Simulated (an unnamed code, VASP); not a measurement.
# Al: VASP beside the unnamed code, part 2 of 3

Aim: how closely do two programs agree when they are given the same cell, functional and k mesh?  The structure shown is the end of the VASP relaxation below.

VASP 6.6.1 and the unnamed code.

So far: Starting point; VASP: relaxation, PBEsol.

## 3. The unnamed code: single point, PBEsol

Level of this step: the unnamed code beside VASP: Kohn-Sham DFT, plane waves, PBEsol (unnamed code).

The unnamed code runs on its default PAW (the set named soft_2) files.

The same cell, functional, mesh and smearing now go to the unnamed code, which takes its cutoff from its data sets.

Input file input.yaml:

```yaml
crystal:
  lattice:
    - [2.86350669, 0.0, 0.0]
    - [-5.72701338, 7.01413027, 0.0]
    - [0.0, 0.0, 26.3993477]
  atoms:
    - { symbol: Al, position: [0.69698051, 0.84849026, 0.72935899] }
    - { symbol: Al, position: [0.54571688, 0.52285844, 0.70030432] }
    - { symbol: Al, position: [0.37900522, 0.18950261, 0.67535858] }
    - { symbol: Al, position: [0.20928282, 0.85464141, 0.63807154] }
    - { symbol: Al, position: [0.03759009, 0.51879504, 0.60841325] }
    - { symbol: Al, position: [0.875, 0.1875, 0.57828064] }
    - { symbol: Al, position: [0.70833333, 0.85416667, 0.54696839] }
    - { symbol: Al, position: [0.54166667, 0.52083333, 0.51565613] }
    - { symbol: Al, position: [0.375, 0.1875, 0.48434387] }
    - { symbol: Al, position: [0.20833333, 0.85416667, 0.45303161] }
    - { symbol: Al, position: [0.04166667, 0.52083333, 0.42171936] }
    - { symbol: Al, position: [0.87907658, 0.18953829, 0.39158675] }
    - { symbol: Al, position: [0.70738385, 0.85369192, 0.36192846] }
    - { symbol: Al, position: [0.53766144, 0.51883072, 0.32464142] }
    - { symbol: Al, position: [0.37094979, 0.18547489, 0.29969568] }
    - { symbol: Al, position: [0.21968616, 0.85984308, 0.27064101] }
hamiltonian:
  xc: pbesol
  pseudopotentials: { kind: paw }
kpoints:
  mp_grid: { grid: [11, 11, 1] }
scf:
  occupations: { method: gaussian, width: 0.05 }
  n_extra_bands: 8
efield:
  axis: 3
  dipole_correction: true
  ramp_width: 0.04
output:
  forces: true
  eigenvalues: true
```

The run is started by

```console
> dft run input.yaml --threads 4 --pin off --max-ram 9216MiB --backend cpu --events-out ev --progress --plain --runs-dir out
```

Numbers of over 12 decimals in the logs are rounded to 6 here.

The program printed:

```text
scf.n_extra_bands = 8 over 24 filled bands (N_el = 48.0): the run solves 32 bands
Engine: dft, aarch64-unknown-linux-gnu
Pseudopotentials: kind: paw
Pseudopotential: Al, paw, valence charge 3, recommended cutoff 420 eV (normal), Al.paw
Functional definition: PBEsol
  exchange = pbesol_x
  correlation = pbesol_c
Crystal: 16 atoms, lattice volume = 530.231 Å³
Basis set: ecut = 420 eV, 10387 PW (Γ), exchange–correlation on 40×128×360 points (8 copies of the dense FFT grid, shifted against one another)
Bands: 32, of which v1, the nominal top of the filled ones, is band 24 counted from 1 (23 counted from 0)
Symmetry: 2 space group operations
k-points: 36 of 121 (time reversal used)
Non-local potential: Al, projectors of the file, l = 0: 2, l = 1: 2, l = 2: 1
PAW form: soft (Blöchl's): semilocal exchange-correlation on the pseudo side does not see the compensation charge
PAW frozen core: Al, regenerated for the run's functional, and the local potential with it (the file was generated under x = pbe(κ = 0.804, μ = 0.219515), c = pbe(β = 0.066725))
PAW one-centre angular grid: Al, 110 points (default); XC on 64 Gauss nodes
Initial density: superposition of atomic densities (neutral atoms: chi_scale 0, normalization atom), corrected by the library's trained network
Initial wavefunctions: pseudopotential atomic-orbital guess
Functional: x = pbesol(κ = 0.804, μ = 0.123457), c = pbesol(β = 0.046)
SCF iter   1: F=—  HF=-8390.030212 eV  |F-HF|=—  |Δ(HF+E_count)|=         —  Δρ=1.15e-3  dr2=1.50e-2  ethr=1.77e-3  p=0.000 e·Å  D=3.38e-10 V/Å  ΔV_dip=-0.00 eV  dr2_dipole=5.68e-10  V_vac-E_F(+/−)=4.04/4.04 eV  ⟨swp⟩=10.9  Hψ=7664  notcnv=0
efield: sawtooth ramp at fractional position 0.9800 (placed from the atoms, in the widest stretch of the axis that holds none; the zero of the levels goes with the place), width 0.0400; the density the first Hamiltonian is built on has a dipole p = 0.000 e·Å; the dipole correction subtracts the counter field D = 3.38e-10 V/Å, which shifts the + side's vacuum level by -0.00 eV against the − side's; the planar-averaged density in the ramp window peaks in size at 2.9e-5 e/Å³
preconditioner: auto → LDOS  [metal: Δε(μ)=0.012 eV  Ē_g=5.502 eV  σ=0.050 eV  W_gap=0.13  n_scr=46 (ndim 8)  ℏωp=11.2 eV  f_vac=0.401  D(μ)=6.39/eV (n_scr^D=30)  β→1.0]
SCF iter   2: F=—  HF=-8390.032478 eV  |F-HF|=—  |Δ(HF+E_count)|=   2.27e-3  Δρ=3.87e-4  dr2=3.36e-3  ethr=3.13e-5  p=-0.000 e·Å  D=-6.59e-6 V/Å  ΔV_dip=0.00 eV  dr2_dipole=8.52e-9  V_vac-E_F(+/−)=4.15/4.15 eV  ⟨swp⟩=2.8  Hψ=2920  notcnv=0  defer=65
SCF iter   3: F=—  HF=-8390.032205 eV  |F-HF|=—  |Δ(HF+E_count)|=   2.73e-4  Δρ=1.22e-4  dr2=3.05e-4  ethr=7.00e-6  p=-0.000 e·Å  D=-3.77e-6 V/Å  ΔV_dip=0.00 eV  dr2_dipole=1.72e-9  V_vac-E_F(+/−)=4.15/4.15 eV  ⟨swp⟩=2.3  Hψ=1820  notcnv=0  defer=65
SCF iter   4: F=—  HF=-8390.032187 eV  |F-HF|=—  |Δ(HF+E_count)|=   1.80e-5  Δρ=2.81e-5  dr2=1.26e-5  ethr=6.36e-7  p=-0.000 e·Å  D=-1.71e-6 V/Å  ΔV_dip=0.00 eV  dr2_dipole=7.33e-10  V_vac-E_F(+/−)=4.15/4.15 eV  ⟨swp⟩=2.6  Hψ=2006  notcnv=0  defer=65
SCF iter   5: F=—  HF=-8390.032277 eV  |F-HF|=—  |Δ(HF+E_count)|=   8.96e-5  Δρ=7.16e-6  dr2=7.66e-7  ethr=2.63e-8  p=-0.000 e·Å  D=-5.42e-7 V/Å  ΔV_dip=0.00 eV  dr2_dipole=1.79e-10  V_vac-E_F(+/−)=4.15/4.15 eV  ⟨swp⟩=2.6  Hψ=2069  notcnv=0  defer=65
SCF iter   6: F=-8390.032277 eV  HF=-8390.032277 eV  |F-HF|=1.44e-8  |Δ(HF+E_count)|=   3.61e-7  Δρ=1.85e-6  dr2=6.84e-8  ethr=2.08e-10  p=-0.000 e·Å  D=-1.74e-7 V/Å  ΔV_dip=0.00 eV  dr2_dipole=1.30e-11  V_vac-E_F(+/−)=4.15/4.15 eV  ⟨swp⟩=16.2  Hψ=7024  notcnv=0
SCF 1 converged in 6 iterations: F = -8390.032277 eV  dr2 = 6.84e-8
  greatest PAW one-centre occupation: 0.485 electrons in one spin orbital (limit 2), on the Al atom at site 0 (counted from 0), in its partial waves of l = 0
SCF converged after 6 iterations
Free energy (F): -8390.032277 eV
Harris-Foulkes:  -8390.032277 eV  (|F-HF|=1.44e-8)
Internal energy: -8390.024027 eV  (E = F + TS)
E sigma→0 (E₀):  -8390.028152 eV
Entropy (-TS):   -0.008250 eV (-0.516 meV/atom)
Fermi energy:    1.912973 eV
Dipole field:    D = -0.000003 V/Å  (p = -0.000009 e·Å, saw-weighted, corrected)
Work function:   Φ+ = 4.1549 eV   Φ− = 4.1548 eV
Levels:          The Fermi level and band energies are counted from a zero that moves with the ramp; work functions are not
--- Per-component energies (eV) ---
  E_band       = -113.741870
  E_kinetic    = 354.360201
  E_local      = -11275.350056  (includes V_loc(G=0)·N_el)
  E_nonlocal   = 167.622601
  E_hartree    = 5577.274828
  E_xc         = -623.464634
  E_vxc        = -457.323522  (∫ρ·V_xc dr)
  E_paw        = -7275.052555  (= ΣΔE_a)
  E_vpaw       = -57.625405  (= ΣTr[D̂ρ^β])
  E_aug_tail   = -0.000039  (compensation charges beyond the density's cutoff)
  E_efield     = 0.000000  (sawtooth field / dipole correction)
  E_vefield    = 0.000000  (∫n·V_field dr)
  E_ewald      = 4684.279403
  E_core_change = 0.306224  (= ΣΔE_core)
  E_smearing   = -0.008250  (= −TS)
  E_closure    = 0.000000  (closes the sum)
  Σ components = -8390.032277   (vs F -8390.032277, Δ=0.00e0)
--- Forces (eV/Å), atoms counted from 1 ---
  atom   1  Al     0.00000000    -0.00472716    -0.00784026
  atom   2  Al     0.00000000    -0.01619417    -0.00540945
  atom   3  Al    -0.00000000    -0.00011703    -0.02605883
  atom   4  Al    -0.00000000    -0.01002170    -0.00183775
  atom   5  Al    -0.00000000     0.00233539    -0.02807581
  atom   6  Al     0.00000000     0.00827076     0.07691760
  atom   7  Al    -0.00000000     0.01305003    -0.06153977
  atom   8  Al    -0.00000000    -0.07485733    -0.09057101
  atom   9  Al     0.00000000     0.07485720     0.09057249
  atom  10  Al     0.00000000    -0.01304778     0.06154392
  atom  11  Al    -0.00000000    -0.00827704    -0.07691459
  atom  12  Al     0.00000000    -0.00233456     0.02806998
  atom  13  Al     0.00000000     0.01003246     0.00183507
  atom  14  Al     0.00000000     0.00010741     0.02605631
  atom  15  Al    -0.00000000     0.01619435     0.00541446
  atom  16  Al    -0.00000000     0.00473089     0.00783847
  max |Σ_I F_I| component: 1.71e-6 eV/Å
--- Band table (eV; the first three rows and the last of 36) ---
  k-point 0: bands = [... 20 lower, 1.5190, 2.1537, 2.4696, 2.5157, 2.9230, 2.9732, 3.1142, 3.6303, ... 4 higher]
  k-point 1: bands = [... 20 lower, 1.4641, 1.5088, 2.0713, 2.2605, 2.9182, 3.1713, 3.4450, 3.5426, ... 4 higher]
  k-point 2: bands = [... 20 lower, 0.8066, 1.0773, 1.7319, 1.9864, 2.5501, 2.9337, 3.2524, 3.7408, ... 4 higher]
  k-point 35: bands = [... 20 lower, 0.8349, 1.0942, 1.3396, 1.5123, 1.9810, 2.0869, 2.2203, 2.3292, ... 4 higher]
```

Elapsed: 15 s, on 4 threads of Arm Neoverse V1, shared host; peak memory 1.1 GiB.

The column dr2 measures how far the density is from self-consistency, as an energy; F and HF (Harris–Foulkes) agree once it is small.

## 4. Differences

Known differences besides the PAW data sets themselves: the cutoff is 420 eV in the unnamed code and 300 eV in VASP (PREC = Normal, projectors in real space); the unnamed code makes its cores anew for this functional, VASP keeps those of its PBE data sets; VASP leaves aspherical gradient terms in its spheres out (LASPH is not set), the unnamed code keeps them. Total energies have different zeros and are not compared.

Forces on 10 of the 16 atoms, picked by the larger force of the two programs (eV/Å; atoms numbered as in POSCAR):

| atom | unnamed code x, y, z | VASP x, y, z |
| --- | --- | --- |
| Al3 | 0.000, 0.000, -0.026 | 0.000, -0.005, -0.022 |
| Al5 | 0.000, 0.002, -0.028 | 0.000, 0.006, -0.019 |
| Al6 | 0.000, 0.008, 0.077 | 0.000, 0.012, 0.072 |
| Al7 | 0.000, 0.013, -0.062 | 0.000, 0.012, -0.062 |
| Al8 | 0.000, -0.075, -0.091 | 0.000, -0.077, -0.098 |
| Al9 | 0.000, 0.075, 0.091 | 0.000, 0.077, 0.098 |
| Al10 | 0.000, -0.013, 0.062 | 0.000, -0.012, 0.062 |
| Al11 | 0.000, -0.008, -0.077 | 0.000, -0.012, -0.072 |
| Al12 | 0.000, -0.002, 0.028 | 0.000, -0.006, 0.019 |
| Al14 | 0.000, 0.000, 0.026 | 0.000, 0.005, 0.022 |

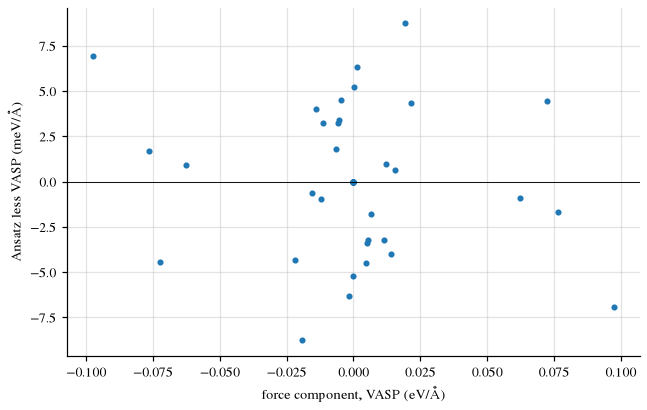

Difference of the force components against their size.

The forces differ by 3.6 meV/Å r.m.s., which is 10.8 % of the r.m.s. force of 0.03 eV/Å (both taken over all components, held atoms included).

## 5. The unnamed code: band structure, PBEsol

Levels along a path test the potential and the projectors away from the mesh points.

Input file input.yaml:

```yaml
crystal:
  lattice:
    - [2.8635066922, 0.0, 0.0]
    - [-5.7270133843, 7.0141302708, 0.0]
    - [0.0, 0.0, 26.3993476966]
  atoms:
    - { symbol: Al, position: [0.6969805101, 0.8484902556, 0.7293589874] }
    - { symbol: Al, position: [0.5457168795, 0.5228584392, 0.7003043171] }
    - { symbol: Al, position: [0.3790052227, 0.1895026113, 0.6753585802] }
    - { symbol: Al, position: [0.2092828182, 0.8546414096, 0.6380715448] }
    - { symbol: Al, position: [0.0375900899, 0.5187950445, 0.6084132539] }
    - { symbol: Al, position: [0.875, 0.1875, 0.578280644] }
    - { symbol: Al, position: [0.708333333, 0.854166667, 0.546968387] }
    - { symbol: Al, position: [0.541666667, 0.520833333, 0.515656129] }
    - { symbol: Al, position: [0.375, 0.1875, 0.484343871] }
    - { symbol: Al, position: [0.208333333, 0.854166667, 0.453031613] }
    - { symbol: Al, position: [0.041666667, 0.520833333, 0.421719356] }
    - { symbol: Al, position: [0.8790765771, 0.1895382885, 0.3915867461] }
    - { symbol: Al, position: [0.7073838478, 0.8536919244, 0.3619284552] }
    - { symbol: Al, position: [0.5376614443, 0.5188307217, 0.3246414198] }
    - { symbol: Al, position: [0.3709497875, 0.1854748938, 0.2996956829] }
    - { symbol: Al, position: [0.2196861559, 0.8598430784, 0.2706410126] }
hamiltonian:
  xc: pbesol
  pseudopotentials: { kind: paw }
kpoints:
  mp_grid: { grid: [11, 11, 1] }
  band_path:
    path:
      - [0.0, 0.0, 0.0]
      - [0.07692, -0.15385, 0.0]
      - [0.15385, -0.30769, 0.0]
      - [0.26923, -0.53846, 0.0]
      - [0.34615, -0.69231, 0.0]
      - [0.42308, -0.84615, 0.0]
      - [0.5, -1.0, 0.0]
      - [0.5, -0.92308, 0.0]
      - [0.5, -0.80769, 0.0]
      - [0.5, -0.73077, 0.0]
      - [0.5, -0.65385, 0.0]
      - [0.5, -0.53846, 0.0]
      - [0.5, -0.5, 0.0]
      - [0.42308, -0.34615, 0.0]
      - [0.30769, -0.11538, 0.0]
      - [0.23077, 0.03846, 0.0]
      - [0.11538, 0.26923, 0.0]
      - [0.03846, 0.42308, 0.0]
      - [0.0, 0.5, 0.0]
      - [0.0, 0.38462, 0.0]
      - [0.0, 0.30769, 0.0]
      - [0.0, 0.23077, 0.0]
      - [0.0, 0.11538, 0.0]
      - [0.0, 0.03846, 0.0]
      - [0.03846, -0.03846, 0.0]
      - [0.11538, -0.11538, 0.0]
      - [0.19231, -0.19231, 0.0]
      - [0.30769, -0.30769, 0.0]
      - [0.38462, -0.38462, 0.0]
      - [0.5, -0.5, 0.0]
    npoints: 1
scf:
  occupations: { method: gaussian, width: 0.05 }
  n_extra_bands: 14
efield:
  axis: 3
  dipole_correction: true
  ramp_width: 0.04
output:
  forces: true
  eigenvalues: true
  write_density: true
  write_potential: true
  elf: true
  volumetric_format: npy
```

The program printed:

```text
[...]
Crystal: 16 atoms, lattice volume = 530.231 Å³
Basis set: ecut = 420 eV, 10387 PW (Γ), exchange–correlation on 40×128×360 points (8 copies of the dense FFT grid, shifted against one another)
Bands: 38, of which v1, the nominal top of the filled ones, is band 24 counted from 1 (23 counted from 0)
Symmetry: 2 space group operations
[...]
k-point 0: bands = [... 20 lower, 1.5190, 2.1537, 2.4696, 2.5157, 2.9230, 2.9732, 3.1142, 3.6303, ... 10 higher]
  k-point 1: bands = [... 20 lower, 1.4641, 1.5088, 2.0713, 2.2605, 2.9182, 3.1713, 3.4450, 3.5426, ... 10 higher]
  k-point 2: bands = [... 20 lower, 0.8066, 1.0773, 1.7319, 1.9864, 2.5501, 2.9337, 3.2524, 3.7408, ... 10 higher]
  k-point 35: bands = [... 20 lower, 0.8349, 1.0942, 1.3396, 1.5123, 1.9810, 2.0869, 2.2203, 2.3292, ... 10 higher]
[key lines of the parts left out:]
SCF converged after 6 iterations
Free energy (F): -8390.032277 eV
Fermi energy:    1.912976 eV
Dipole field:    D = -0.000004 V/Å  (p = -0.000013 e·Å, saw-weighted, corrected)
Work function:   Φ+ = 4.1548 eV   Φ− = 4.1547 eV
```

Wall time 35 s (4 threads); peak memory 1.2 GiB; 2.3 min of CPU time.

(Continued in part 3 of 3.)

[Lines on the potential files, build, host, timing and source positions are cut from VASP's logs without a mark.]

[Logs are printed without paths, hosts, clocks, repeated set-up lines and the standing remarks that a program may print on its own settings, such as how far it seeks lower states.]

[Hosts, paths, dates, database ids (printed as entryN), source tags and the programs' standing remarks are cut or masked in the printed files.]
